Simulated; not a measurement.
**SrTiO3: a changed input and its effect**

System: SrTiO3 (P1, 10 atoms in the cell).
Method of the first run: DFT PBEsol, scalar-relativistic, plane waves, PAW, no spin polarisation.

The structure derives from an entry of the Crystallography Open Database. Text and figures count atoms from 1; the logs count them from 0 in places.

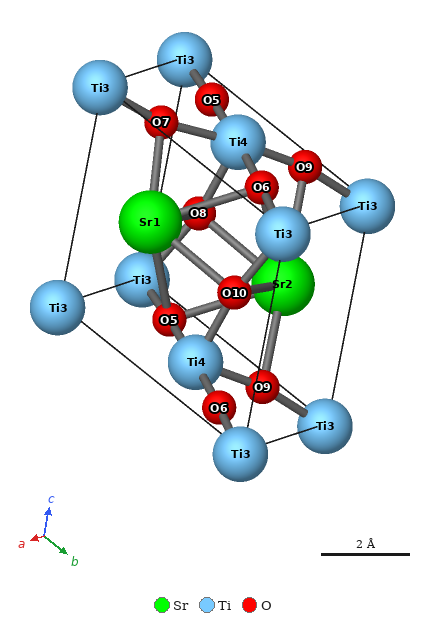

**Figure 1.** The input geometry (ball-and-stick view of the cell of the calculation, seen slightly off an axis; atoms are numbered from 1 in the order of the input). An atom can appear more than once, as a periodic image.

### Input, the first run
```yaml
crystal:
  lattice:
    - [-2.7435446834, 2.7435446834, 3.9043133139]
    - [2.7435446834, -2.7435446834, 3.9043133139]
    - [2.7435446834, 2.7435446834, -3.9043133139]
  atoms:
    - { symbol: Sr, position: [0.7456773536, 0.2568530832, 0.5133074368] }
    - { symbol: Sr, position: [0.253228904, 0.7573506094, 0.5011109116] }
    - { symbol: Ti, position: [0.0028687594, -0.0084450282, -0.0194920164] }
    - { symbol: Ti, position: [0.5073765732, 0.5091985867, 0.0142098009] }
    - { symbol: O, position: [0.2547465443, 0.2518171934, 0.0046010709] }
    - { symbol: O, position: [0.7428559953, 0.7509394224, -0.0006398821] }
    - { symbol: O, position: [0.7335171859, 0.2127242916, 0.9352693288] }
    - { symbol: O, position: [0.2198829396, 0.2817329429, 0.5026836961] }
    - { symbol: O, position: [0.2767715296, 0.7628467419, 0.0417767904] }
    - { symbol: O, position: [0.7630742151, 0.7249821568, 0.5071728629] }
basis:
  ecutwfc: 420
kpoints:
  mp_grid: { grid: [8, 8, 8] }
hamiltonian:
  xc: pbesol
scf:
  occupations: { method: gaussian, width: 0.05 }
output:
  forces: true
  stress: true
  eigenvalues: true
```

Command:
```bash
dft run input.yaml --threads 2 --pin off --max-ram 5120MiB --backend cpu --events-out ev --progress --plain --runs-dir out
```

Hardware: 2 threads of Intel Xeon @ 2.50GHz (Skylake/Cascade Lake), 189 GiB of memory available, shared host.

### Output, shortened to warnings, some set-up lines, iterations and results (the first run)
```
Basis set: ecut = 420 eV, 2277 PW (Γ), exchange–correlation on 80×80×80 points (8 copies of the dense FFT grid, shifted against one another)
Symmetry: 1 space group operations
k-points: 260 of 512 (time reversal used)
Initial density: superposition of atomic densities (neutral atoms: chi_scale 0, normalization atom), corrected by the library's trained network
[...]
SCF iter   1: F=—  HF=-15314.212976 eV  |F-HF|=—  |Δ(HF+E_count)|=         —  Δρ=1.68e-2  dr2=2.81e-1  ethr=1.77e-3  ⟨swp⟩=9.2  Hψ=63327  notcnv=0  defer=93
SCF iter   2: F=—  HF=-15314.154219 eV  |F-HF|=—  |Δ(HF+E_count)|=   5.88e-2  Δρ=4.20e-3  dr2=2.29e-2  ethr=3.51e-4  ⟨swp⟩=2.0  Hψ=21528  notcnv=0  defer=800
SCF iter   3: F=—  HF=-15314.150596 eV  |F-HF|=—  |Δ(HF+E_count)|=   3.62e-3  Δρ=1.26e-3  dr2=1.79e-3  ethr=2.87e-5  ⟨swp⟩=2.0  Hψ=16480  notcnv=0  defer=280
SCF iter   4: F=—  HF=-15314.150432 eV  |F-HF|=—  |Δ(HF+E_count)|=   1.64e-4  Δρ=1.26e-4  dr2=1.09e-5  ethr=2.24e-6  ⟨swp⟩=2.0  Hψ=14641  notcnv=0  defer=280
SCF iter   5: F=—  HF=-15314.150438 eV  |F-HF|=—  |Δ(HF+E_count)|=   5.89e-6  Δρ=3.90e-5  dr2=1.22e-6  ethr=1.37e-8  ⟨swp⟩=2.4  Hψ=20086  notcnv=0  defer=280
SCF iter   6: F=—  HF=-15314.150439 eV  |F-HF|=—  |Δ(HF+E_count)|=   1.17e-6  Δρ=1.29e-5  dr2=1.88e-7  ethr=1.53e-9  ⟨swp⟩=2.0  Hψ=19297  notcnv=0  defer=280
SCF iter   7: F=-15314.150439 eV  HF=-15314.150439 eV  |F-HF|=2.65e-9  |Δ(HF+E_count)|=   5.18e-8  Δρ=2.80e-6  dr2=1.26e-8  ethr=1.25e-10  ⟨swp⟩=9.6  Hψ=51468  notcnv=0
SCF 1 converged in 7 iterations: F = -15314.150439 eV  dr2 = 1.26e-8
SCF converged after 7 iterations
Free energy (F): -15314.150439 eV
Harris-Foulkes:  -15314.150439 eV  (|F-HF|=2.65e-9)
Internal energy: -15314.150439 eV  (E = F + TS)
E sigma→0 (E₀):  -15314.150439 eV
Fermi energy:    11.021633 eV
--- Per-component energies (eV) ---
  E_band       = -402.542177
  E_kinetic    = 2093.898162
  E_local      = -4726.223735  (includes V_loc(G=0)·N_el)
  E_nonlocal   = 703.527472
  E_hartree    = 1647.369292
  E_xc         = -982.388103
  E_vxc        = -1138.493650  (∫ρ·V_xc dr)
  E_paw        = -8242.651747  (= ΣΔE_a)
  E_vpaw       = -630.007287  (= ΣTr[D̂ρ^β])
  E_aug_tail   = 0.014933  (compensation charges beyond the density's cutoff)
  E_ewald      = -5808.455904
  E_core_change = 0.759191  (= ΣΔE_core)
  E_smearing   = -0.000000  (= −TS)
  E_closure    = 0.000000  (closes the sum)
  Σ components = -15314.150439   (vs F -15314.150439, Δ=0.00e0)
--- Forces (eV/Å), atoms counted from 1 ---
  atom   1  Sr    -0.38405914    -0.00822634     0.33795068
  atom   2  Sr    -0.14072557     0.18514385    -0.11990011
  atom   3  Ti     2.33048072     0.85737125    -0.62381859
  atom   4  Ti    -1.63913712    -1.18379519     0.63000213
  atom   5  O     -0.43951490     0.23843941    -0.15906551
  atom   6  O     -0.09688715     0.58415216    -0.01570775
  atom   7  O      1.04182436    -0.50728038    -0.14801931
  atom   8  O     -0.47265972     0.35631000    -0.10542734
  atom   9  O      0.84152634    -0.42949497    -0.08816398
  atom  10  O     -1.04084540    -0.09263490     0.29215510
  max |Σ_I F_I| component: 1.51e-5 eV/Å
--- Stress (GPa, compression-positive) ---
        1.699657       0.825115      -0.033163
        0.825115       1.126683      -0.182700
       -0.033163      -0.182700       0.861722
  P = ⅓ Tr σ = 1.2294 GPa (12.294 kbar)
```

For the second run the input was changed thus:
```diff
-    - [-2.7435446834, 2.7435446834, 3.9043133139]
-    - [2.7435446834, -2.7435446834, 3.9043133139]
-    - [2.7435446834, 2.7435446834, -3.9043133139]
+    - [-2.6884424172, 2.7273512208, 3.9661360297]
+    - [2.7216882563, -2.7372420556, 3.9964479907]
+    - [2.7034597962, 2.7522594347, -3.9730862781]
-    - { symbol: Sr, position: [0.7456773536, 0.2568530832, 0.5133074368] }
-    - { symbol: Sr, position: [0.253228904, 0.7573506094, 0.5011109116] }
-    - { symbol: Ti, position: [0.0028687594, -0.0084450282, -0.0194920164] }
-    - { symbol: Ti, position: [0.5073765732, 0.5091985867, 0.0142098009] }
-    - { symbol: O, position: [0.2547465443, 0.2518171934, 0.0046010709] }
-    - { symbol: O, position: [0.7428559953, 0.7509394224, -0.0006398821] }
-    - { symbol: O, position: [0.7335171859, 0.2127242916, 0.9352693288] }
-    - { symbol: O, position: [0.2198829396, 0.2817329429, 0.5026836961] }
-    - { symbol: O, position: [0.2767715296, 0.7628467419, 0.0417767904] }
-    - { symbol: O, position: [0.7630742151, 0.7249821568, 0.5071728629] }
+    - { symbol: Sr, position: [0.748056189, 0.2449636189, 0.4971566608] }
+    - { symbol: Sr, position: [0.2661022827, 0.7518353016, 0.5184525495] }
+    - { symbol: Ti, position: [0.0286322999, 0.0105627381, 0.020753399] }
+    - { symbol: Ti, position: [0.5244067492, 0.5032353451, 0.0134919761] }
+    - { symbol: O, position: [0.2696162375, 0.2459495025, 0.007105718] }
+    - { symbol: O, position: [0.7468858213, 0.7696160319, -0.002150973] }
+    - { symbol: O, position: [0.7154886377, 0.2159029974, 0.9460305058] }
+    - { symbol: O, position: [0.1968625793, 0.2878845216, 0.4938235121] }
+    - { symbol: O, position: [0.2444980154, 0.7597631837, 0.0203993311] }
+    - { symbol: O, position: [0.7594511881, 0.7102867592, 0.4849373207] }
```

Predict how the results change.

With the same functional and potentials, the second run lies 7.8 meV per atom higher. The gap on the mesh goes from 1.80 to 2.24 eV. The pressure goes from 1.23 to 0.63 GPa. The largest force goes from 2.560 to 1.697 eV/Å. The volume per atom goes from 11.76 to 11.84 Å³. The SCF takes 6 iterations against 7. The plane waves at Γ go from 2277 to 2309.

### Output, shortened to warnings, some set-up lines, iterations and results (the second run)
```
Basis set: ecut = 420 eV, 2309 PW (Γ), exchange–correlation on 80×80×80 points (8 copies of the dense FFT grid, shifted against one another)
Symmetry: 1 space group operations
k-points: 260 of 512 (time reversal used)
Initial density: superposition of atomic densities (neutral atoms: chi_scale 0, normalization atom), corrected by the library's trained network
[...]
SCF iter   1: F=—  HF=-15314.139846 eV  |F-HF|=—  |Δ(HF+E_count)|=         —  Δρ=1.74e-2  dr2=3.07e-1  ethr=1.77e-3  ⟨swp⟩=9.0  Hψ=63791  notcnv=0  defer=36
SCF iter   2: F=—  HF=-15314.077158 eV  |F-HF|=—  |Δ(HF+E_count)|=   6.27e-2  Δρ=4.43e-3  dr2=2.63e-2  ethr=3.84e-4  ⟨swp⟩=2.0  Hψ=21471  notcnv=0  defer=837
SCF iter   3: F=—  HF=-15314.073076 eV  |F-HF|=—  |Δ(HF+E_count)|=   4.08e-3  Δρ=1.31e-3  dr2=2.06e-3  ethr=3.28e-5  ⟨swp⟩=2.0  Hψ=16363  notcnv=0  defer=577
SCF iter   4: F=—  HF=-15314.072859 eV  |F-HF|=—  |Δ(HF+E_count)|=   2.18e-4  Δρ=1.20e-4  dr2=1.06e-5  ethr=2.58e-6  ⟨swp⟩=2.0  Hψ=14877  notcnv=0  defer=577
SCF iter   5: F=—  HF=-15314.072867 eV  |F-HF|=—  |Δ(HF+E_count)|=   8.69e-6  Δρ=3.04e-5  dr2=7.95e-7  ethr=1.33e-8  ⟨swp⟩=2.5  Hψ=20142  notcnv=0  defer=577
SCF iter   6: F=-15314.072868 eV  HF=-15314.072868 eV  |F-HF|=1.39e-8  |Δ(HF+E_count)|=   8.95e-7  Δρ=8.17e-6  dr2=8.86e-8  ethr=1.25e-10  ⟨swp⟩=11.7  Hψ=63099  notcnv=0
SCF 1 converged in 6 iterations: F = -15314.072868 eV  dr2 = 8.86e-8
SCF converged after 6 iterations
Free energy (F): -15314.072868 eV
Harris-Foulkes:  -15314.072868 eV  (|F-HF|=1.39e-8)
Internal energy: -15314.072868 eV  (E = F + TS)
E sigma→0 (E₀):  -15314.072868 eV
Fermi energy:    10.934801 eV
--- Per-component energies (eV) ---
  E_band       = -408.182395
  E_kinetic    = 2093.282334
  E_local      = -4747.434590  (includes V_loc(G=0)·N_el)
  E_nonlocal   = 704.013335
  E_hartree    = 1655.165943
  E_xc         = -982.073801
  E_vxc        = -1138.063837  (∫ρ·V_xc dr)
  E_paw        = -8242.811992  (= ΣΔE_a)
  E_vpaw       = -630.335985  (= ΣTr[D̂ρ^β])
  E_aug_tail   = 0.014881  (compensation charges beyond the density's cutoff)
  E_ewald      = -5794.988168
  E_core_change = 0.759191  (= ΣΔE_core)
  E_smearing   = -0.000000  (= −TS)
  E_closure    = -0.000000  (closes the sum)
  Σ components = -15314.072868   (vs F -15314.072868, Δ=0.00e0)
--- Forces (eV/Å), atoms counted from 1 ---
  atom   1  Sr     0.04102693     0.24224739     0.45079025
  atom   2  Sr    -0.08069025    -0.12149801     0.17319732
  atom   3  Ti     0.46810725    -0.81344168    -0.44655494
  atom   4  Ti    -0.12987060    -0.28492505    -0.02794256
  atom   5  O      0.16644012    -0.55716501    -0.76024181
  atom   6  O     -0.28097107     0.27586432    -1.65104624
  atom   7  O     -0.08785514    -0.78327534     1.02113110
  atom   8  O     -0.47897003     0.82281532     0.43397921
  atom   9  O     -0.15244323     1.29104030     0.14380681
  atom  10  O      0.53518763    -0.07161127     0.66286149
  max |Σ_I F_I| component: 5.10e-5 eV/Å
--- Stress (GPa, compression-positive) ---
        3.667206      -1.050505      -0.647486
       -1.050505       2.225704       0.892250
       -0.647486       0.892251      -4.017744
  P = ⅓ Tr σ = 0.6251 GPa (6.251 kbar)
```

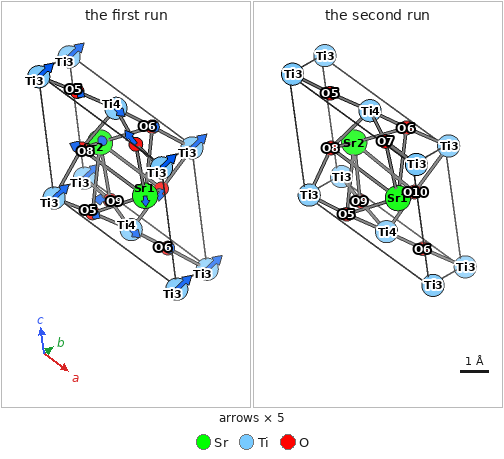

**Figure 2.** The two input geometries at one scale (ball-and-stick view of the cell of the calculation, seen slightly off an axis). The blue arrows on the first give the shifts of the atoms relative to the cell, with their mean removed, magnified 5 times. Ti3 moves most relative to the cell: 0.16 Å. Largest moves by element: Ti 0.16 Å, O 0.15 Å, Sr 0.11 Å. (The mean shift of all atoms is removed.) The drawn cell changes as follows: a 5.504 → 5.513 Å (+0.2 %), b 5.504 → 5.556 Å (+0.9 %), c 5.504 → 5.538 Å (+0.6 %), α 120.2° → 121.4°, β 120.2° → 120.6°, γ 89.6° → 88.0°; the volume changes by +0.7 %. Among the contacts that change: Ti3–O10 1.844 → 2.079 Å, Ti4–O7 2.051 → 1.860 Å, Ti4–O9 1.882 → 2.065 Å, Sr1–O7 2.486 → 2.667 Å.

### The two runs side by side

| quantity | the first run | the second run |
| --- | --- | --- |
| outcome | converged | converged |
| free energy per atom (eV) | −1531.4150 | −1531.4073 |
| gap on the mesh (eV) | 1.80 | 2.24 |
| pressure (GPa) | 1.23 | 0.63 |
| volume per atom (Å³) | 11.76 | 11.84 |
| largest force (eV/Å) | 2.560 | 1.697 |
| SCF iterations | 7 | 6 |
| irreducible k-points | 260 | 260 |
| plane waves at Γ | 2277 | 2309 |
| wall time (shared host) | 2 min | 2.1 min |
